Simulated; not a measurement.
# C₂H₄Cl₂Si: one molecule under many settings

Aim: run C₂H₄Cl₂Si under a spread of inputs, and see what each costs and gives.

The runs use an electronic-structure code, Gaussian basis; the settings change from run to run.

### 1 The relaxed structure

The geometry comes from an earlier relaxation with PBE0-D4 in a triple-zeta def2 set; it is a stationary point, not always the lowest conformer.

SMILES `C=C[SiH](Cl)Cl`, 9 atoms, charge 0, spin multiplicity 1.

Atoms are counted from 1 here; the program's logs count them from 0.

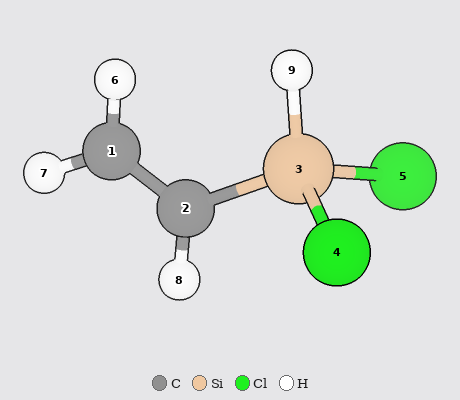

The geometry (carbon grey, silicon light orange, chlorine green, hydrogen white); atoms are numbered from 1 in the order of the file.

### 2 r2SCAN0/aug-cc-pVDZ

Options: a grid of angular degree 47, D4 dispersion.

The input, in.yaml:

```yaml
crystal:
  periodic: [false, false, false]
  atoms:
    - {symbol: C, position_ang: [-0.176596, 0.830729, 1.338077]}
    - {symbol: C, position_ang: [-0.554907, -0.120243, 0.488455]}
    - {symbol: Si, position_ang: [0.405329, -0.444377, -1.046548]}
    - {symbol: Cl, position_ang: [1.091281, -2.373045, -1.065877]}
    - {symbol: Cl, position_ang: [-0.776009, -0.179106, -2.697198]}
    - {symbol: H, position_ang: [0.703052, 1.442798, 1.157555]}
    - {symbol: H, position_ang: [-0.725833, 1.042212, 2.250846]}
    - {symbol: H, position_ang: [-1.441484, -0.711822, 0.704678]}
    - {symbol: H, position_ang: [1.563665, 0.466553, -1.147087]}
basis:
  gaussian: {orbitals: aug-cc-pVDZ, final_grid: {core_spheres: 20, valence_spheres: 16, degree: 47}}
hamiltonian: {xc: {name: r2SCAN0}, dispersion: d4}
```

Run with:

```sh
> dft run in.yaml --threads 4 --pin off --events-out ev --progress --plain --max-ram 10444MiB
```

What it wrote:

```text
Functional definition: r2SCAN0
  name "r2SCAN0"
  cite "Bursch, Neugebauer, Ehlert & Grimme, J. Chem. Phys. 156, 134105 (2022) doi:10.1063/5.0086040"
  cite "Furness, Kaplan, Ning, Perdew & Sun, J. Phys. Chem. Lett. 11, 8208 (2020) doi:10.1021/acs.jpclett.0c02405"
  cite "Furness, Kaplan, Ning, Perdew & Sun, J. Phys. Chem. Lett. 11, 9248 (2020) doi:10.1021/acs.jpclett.0c03077"
  parent r2scan
  parameter a = 0.25
  parameter k0 = 0.174
  parameter k1 = 0.065
  parameter a1 = 4.9479
  exchange = (1 - a)*r2scan_x(k0 = k0, k1 = k1, a1 = a1) + a*exact_x
  correlation = r2scan_c
1788 factors; their error is unknown
mean field evaluation 1: about -35055.0042 eV, gradient 4.6e1 eV
mean field evaluation 2: about -35053.7995 eV, gradient 4.9e1 eV
mean field evaluation 4: about -35060.5825 eV, gradient 1.7e0 eV
mean field evaluation 8: about -35060.5868 eV, gradient 3.9e-2 eV
mean field evaluation 16: about -35060.8028 eV, gradient 1.2e-5 eV
mean field -35060.80278846 eV, -1288.4607374102 hartree, gradient 1.2e-5 eV, S^2 0.000000; 0 other end points of the search recorded, 0 dependent functions left out
reference -35060.80281719 eV, -1288.4607384662 hartree; 32, 32 occupied and 131, 131 virtual orbitals, 1788 factors
Total energy: -35060.87794419 eV, -1288.4634993324 hartree
```

Run time: 1.5 s. Hardware: 4 threads of AMD EPYC 9R45, shared host; peak memory 0.48 GiB.

### 3 SPW92/STO-3G

Set apart from the defaults: atoms shaken by 0.15 Å.

The input, in.yaml:

```yaml
crystal:
  periodic: [false, false, false]
  atoms:
    - {symbol: C, position_ang: [-0.055239, 0.681044, 1.468460]}
    - {symbol: C, position_ang: [-0.719094, -0.238539, 0.849186]}
    - {symbol: Si, position_ang: [0.240477, -0.426597, -0.528466]}
    - {symbol: Cl, position_ang: [1.045801, -2.135666, -1.227191]}
    - {symbol: Cl, position_ang: [-0.830355, 0.116350, -2.613231]}
    - {symbol: H, position_ang: [0.616217, 1.587188, 1.097264]}
    - {symbol: H, position_ang: [-0.787686, 1.152640, 2.501880]}
    - {symbol: H, position_ang: [-1.138248, -0.802631, 0.566047]}
    - {symbol: H, position_ang: [1.617902, 0.288825, -1.183385]}
basis:
  gaussian: {orbitals: STO-3G}
hamiltonian: {xc: {name: SPW92}}
```

Launched as before.

What it wrote:

```text
Functional definition: SPW92
  name "SPW92"
  cite "Dirac, Proc. Camb. Phil. Soc. 26, 376 (1930) doi:10.1017/S0305004100016108"
  cite "Slater, Phys. Rev. 81, 385 (1951) doi:10.1103/PhysRev.81.385"
  cite "Perdew & Wang, Phys. Rev. B 45, 13244 (1992) doi:10.1103/PhysRevB.45.13244"
  exchange = slater_x
  correlation = pw_c
487 factors; integrals over basis functions are off by at most 3.2e-5 eV
mean field evaluation 1: about -34522.1909 eV, gradient 3.5e1 eV
mean field evaluation 2: about -34452.5593 eV, gradient 1.1e2 eV
mean field evaluation 4: about -34527.5338 eV, gradient 3.1e0 eV
mean field evaluation 8: about -34527.4865 eV, gradient 2.2e-1 eV
mean field evaluation 16: about -34527.4867 eV, gradient 4.7e-5 eV
mean field -34527.48673828 eV, -1268.8617340608 hartree, gradient 4.7e-5 eV, S^2 0.000000; 0 other end points of the search recorded, 0 dependent functions left out
reference -34527.48676020 eV, -1268.8617348661 hartree; 32, 32 occupied and 9, 9 virtual orbitals, 487 factors
Total energy: -34527.48676020 eV, -1268.8617348661 hartree
```

Run time: 0.15 s. Hardware: 4 threads of AMD EPYC 9R45, shared host.

### 4 B97/6-31G*

This run has unrestricted orbitals, atoms shaken by 0.03 Å, the search for lower states set to full.

The input, in.yaml:

```yaml
crystal:
  periodic: [false, false, false]
  atoms:
    - {symbol: C, position_ang: [-0.216086, 0.837825, 1.317381]}
    - {symbol: C, position_ang: [-0.553630, -0.119200, 0.512511]}
    - {symbol: Si, position_ang: [0.389919, -0.474815, -1.069049]}
    - {symbol: Cl, position_ang: [1.140433, -2.375628, -1.053652]}
    - {symbol: Cl, position_ang: [-0.815620, -0.143777, -2.701637]}
    - {symbol: H, position_ang: [0.714065, 1.387007, 1.132780]}
    - {symbol: H, position_ang: [-0.696980, 1.027999, 2.295529]}
    - {symbol: H, position_ang: [-1.507780, -0.779027, 0.753138]}
    - {symbol: H, position_ang: [1.566033, 0.475970, -1.105331]}
basis:
  gaussian: {orbitals: "6-31G*"}
magnetization: {spin_polarized: true, initial_magnetization: 0}
hamiltonian: {xc: {name: B97}}
scf: {lower_state_search: full}
```

Launched as before.

What it wrote:

```text
Functional definition: B97
  name "B97"
  cite "Becke, J. Chem. Phys. 107, 8554 (1997) doi:10.1063/1.475007"
  parameter cx = 0.1943
  parameter cx0 = 0.8094
  parameter cx1 = 0.5073
  parameter cx2 = 0.7481
  parameter css0 = 0.1737
  parameter css1 = 2.3487
  parameter css2 = -2.4868
  parameter cos0 = 0.9454
  parameter cos1 = 0.7471
  parameter cos2 = -4.5961
  exchange = spin_sum(e_x_unif_s*poly(b97_u_x, cx0, cx1, cx2)) + cx*exact_x
  correlation = spin_sum(e_c_pw_same_spin*poly(b97_u_same, css0, css1, css2))
      + integral(e_c_pw_opposite_spin*poly(b97_u_opposite, cos0, cos1, cos2))
907 factors; integrals over basis functions are off by at most 7.9e-4 eV
mean field evaluation 1: about -35053.4700 eV, gradient 2.8e1 eV
mean field evaluation 2: about -35053.6449 eV, gradient 2.8e1 eV
mean field evaluation 4: about -35057.5764 eV, gradient 2.5e0 eV
mean field evaluation 8: about -35057.6182 eV, gradient 3.2e-1 eV
mean field evaluation 16: about -35057.6187 eV, gradient 2.3e-5 eV
mean field -35057.61871227 eV, -1288.3437247683 hartree, gradient 2.3e-5 eV, S^2 0.000000; 0 other end points of the search recorded, 0 dependent functions left out
reference -35057.61873301 eV, -1288.3437255308 hartree; 32, 32 occupied and 63, 63 virtual orbitals, 907 factors
Total energy: -35057.61873301 eV, -1288.3437255308 hartree
```

Wall time 1.6 s (4 threads of AMD EPYC 9R45, shared host); peak memory 0.39 GiB.

⟨S²⟩ 0.000.

### 5 r2SCAN/cc-pVTZ

This run has unrestricted orbitals, rVV10 dispersion, the search for lower states set to full.

The input, in.yaml:

```yaml
crystal:
  periodic: [false, false, false]
  atoms:
    - {symbol: C, position_ang: [-0.176596, 0.830729, 1.338077]}
    - {symbol: C, position_ang: [-0.554907, -0.120243, 0.488455]}
    - {symbol: Si, position_ang: [0.405329, -0.444377, -1.046548]}
    - {symbol: Cl, position_ang: [1.091281, -2.373045, -1.065877]}
    - {symbol: Cl, position_ang: [-0.776009, -0.179106, -2.697198]}
    - {symbol: H, position_ang: [0.703052, 1.442798, 1.157555]}
    - {symbol: H, position_ang: [-0.725833, 1.042212, 2.250846]}
    - {symbol: H, position_ang: [-1.441484, -0.711822, 0.704678]}
    - {symbol: H, position_ang: [1.563665, 0.466553, -1.147087]}
basis:
  gaussian: {orbitals: cc-pVTZ}
magnetization: {spin_polarized: true, initial_magnetization: 0}
hamiltonian: {xc: {name: r2SCAN}, dispersion: rvv10}
scf: {lower_state_search: full}
output: {forces: true}
```

The command is unchanged.

What it wrote:

```text
Functional definition: r2SCAN+rVV10
  name "r2SCAN+rVV10"
  cite "Furness, Kaplan, Ning, Perdew & Sun, J. Phys. Chem. Lett. 11, 8208 (2020) doi:10.1021/acs.jpclett.0c02405"
  cite "Furness, Kaplan, Ning, Perdew & Sun, J. Phys. Chem. Lett. 11, 9248 (2020) doi:10.1021/acs.jpclett.0c03077"
  cite "Vydrov & Van Voorhis, J. Chem. Phys. 133, 244103 (2010) doi:10.1063/1.3521275"
  cite "Sabatini, Gorni & de Gironcoli, Phys. Rev. B 87, 041108(R) (2013) doi:10.1103/PhysRevB.87.041108"
  cite "Ning et al., Phys. Rev. B 106, 075422 (2022) doi:10.1103/PhysRevB.106.075422"
  parent "r2scan"
  parameter k0 = 0.174
  parameter k1 = 0.065
  parameter a1 = 4.9479
  exchange = r2scan_x(k0 = k0, k1 = k1, a1 = a1)
  correlation = r2scan_c + rvv10(11.95, 0.0093)
1389 factors; their error is unknown
mean field evaluation 1: about -35053.5479 eV, gradient 3.8e1 eV
mean field evaluation 2: about -35045.7048 eV, gradient 5.1e1 eV
mean field evaluation 4: about -35060.3588 eV, gradient 3.2e0 eV
mean field evaluation 8: about -35060.4102 eV, gradient 3.3e-1 eV
mean field evaluation 16: about -35060.3600 eV, gradient 2.8e-4 eV
mean field -35060.35998369 eV, -1288.4444646352 hartree, gradient 3.4e-5 eV, S^2 0.000000; 0 other end points of the search recorded, 0 dependent functions left out
the calculation of the forces begins
reference -35060.35999601 eV, -1288.4444650880 hartree; 32, 32 occupied and 186, 186 virtual orbitals, 1389 factors
Total energy: -35060.35999601 eV, -1288.4444650880 hartree
Atom 0 at    -0.176596     0.830729     1.338077 Å, force     0.035717     0.135391     0.139998 eV/Å
Atom 1 at    -0.554907    -0.120243     0.488455 Å, force    -0.080424    -0.096436    -0.037527 eV/Å
Atom 2 at     0.405329    -0.444377    -1.046548 Å, force     0.079805     0.133853     0.089697 eV/Å
Atom 3 at     1.091281    -2.373045    -1.065877 Å, force     0.079588    -0.228805    -0.001041 eV/Å
Atom 4 at    -0.776009    -0.179106    -2.697198 Å, force    -0.141499     0.031242    -0.194046 eV/Å
Atom 5 at     0.703052     1.442798     1.157555 Å, force    -0.009371    -0.005936     0.002275 eV/Å
Atom 6 at    -0.725833     1.042212     2.250846 Å, force     0.008133     0.001854    -0.005568 eV/Å
Atom 7 at    -1.441484    -0.711822     0.704678 Å, force    -0.006784    -0.002295     0.004237 eV/Å
Atom 8 at     1.563665     0.466553    -1.147087 Å, force     0.034836     0.031132     0.001975 eV/Å
Dipole moment:    -0.036638     0.257588     0.388411 e Å
```

Run time: 3.1 s. Hardware: 4 threads of AMD EPYC 9R45, shared host; peak memory 0.45 GiB.

Largest force 0.242 eV/Å, dipole 2.25 D, ⟨S²⟩ 0.000.

### 6 wB97X/6-31G*

Set apart from the defaults: charge +1, multiplicity 2.

Changes to in.yaml since step 5:

```diff
@@ -13,6 +13,6 @@
 basis:
-  gaussian: {orbitals: cc-pVTZ}
-magnetization: {spin_polarized: true, initial_magnetization: 0}
-hamiltonian: {xc: {name: r2SCAN}, dispersion: rvv10}
-scf: {lower_state_search: full}
+  gaussian: {orbitals: "6-31G*"}
+total_charge: 1
+magnetization: {spin_polarized: true, initial_magnetization: 1}
+hamiltonian: {xc: {name: wB97X}}
 output: {forces: true}
```

Launched as before.

What it wrote:

```text
Functional definition: wB97X
  name "wB97X"
  cite "Chai & Head-Gordon, J. Chem. Phys. 128, 084106 (2008) doi:10.1063/1.2834918"
  cite "Becke, J. Chem. Phys. 107, 8554 (1997) doi:10.1063/1.475007"
  parameter omega = 0.3/bohr
  parameter cx = 0.157706
  parameter cx1 = 0.726479
  parameter cx2 = 1.04760
  parameter cx3 = -5.70635
  parameter cx4 = 13.2794
  parameter css1 = -4.33879
  parameter css2 = 18.2308
  parameter css3 = -31.7430
  parameter css4 = 17.2901
  parameter cos1 = 2.37031
  parameter cos2 = -11.3995
  parameter cos3 = 6.58405
  parameter cos4 = -3.78132
  # The coefficients of nought are those of the uniform gas.
  exchange = spin_sum(e_x_unif_sr(omega)*poly(b97_u_x, 1 - cx, cx1, cx2, cx3, cx4)) + cx*exact_x_sr(omega)
      + exact_x_lr(omega)
  correlation = spin_sum(e_c_pw_same_spin*poly(b97_u_same, 1, css1, css2, css3, css4))
      + integral(e_c_pw_opposite_spin*poly(b97_u_opposite, 1, cos1, cos2, cos3, cos4))
907 factors; integrals over basis functions are off by at most 8.2e-4 eV
247 factors; integrals over basis functions are off by at most 4.9e-6 eV
mean field evaluation 1: about -35047.4879 eV, gradient 2.4e1 eV
mean field evaluation 2: about -35049.3605 eV, gradient 1.6e1 eV
mean field evaluation 4: about -35050.6046 eV, gradient 8.2e-1 eV
mean field evaluation 8: about -35050.7491 eV, gradient 2.1e-1 eV
mean field evaluation 16: about -35050.7584 eV, gradient 3.7e-2 eV
mean field evaluation 32: about -35051.0953 eV, gradient 1.7e0 eV
mean field -35051.28174393 eV, -1288.1108454773 hartree, gradient 1.1e-5 eV, S^2 0.754158; 6 other end points of the search recorded, 0 dependent functions left out
the calculation of the forces begins
reference -35051.28171719 eV, -1288.1108444947 hartree; 32, 31 occupied and 63, 64 virtual orbitals, 907 factors
Total energy: -35051.28171719 eV, -1288.1108444947 hartree
Atom 0 at    -0.176596     0.830729     1.338077 Å, force     1.136555     3.333147     3.193607 eV/Å
Atom 1 at    -0.554907    -0.120243     0.488455 Å, force    -1.770987    -3.219489    -2.313005 eV/Å
Atom 2 at     0.405329    -0.444377    -1.046548 Å, force     1.286373    -0.914868    -2.708886 eV/Å
Atom 3 at     1.091281    -2.373045    -1.065877 Å, force    -0.344706     0.526718     0.476581 eV/Å
Atom 4 at    -0.776009    -0.179106    -2.697198 Å, force     0.004674     0.117263     0.780410 eV/Å
Atom 5 at     0.703052     1.442798     1.157555 Å, force     0.146504     0.111785    -0.014745 eV/Å
Atom 6 at    -0.725833     1.042212     2.250846 Å, force    -0.075446     0.060445     0.166272 eV/Å
Atom 7 at    -1.441484    -0.711822     0.704678 Å, force    -0.180094    -0.082127     0.096984 eV/Å
Atom 8 at     1.563665     0.466553    -1.147087 Å, force    -0.202874     0.067126     0.322783 eV/Å
Dipole moment:    -0.298901     0.993295     1.679801 e Å
```

Run time: 5.5 s. Hardware: 4 threads of AMD EPYC 9R45, shared host; peak memory 0.44 GiB.

Largest force 4.754 eV/Å, ⟨S²⟩ 0.754.

[end of part 1 of 2]
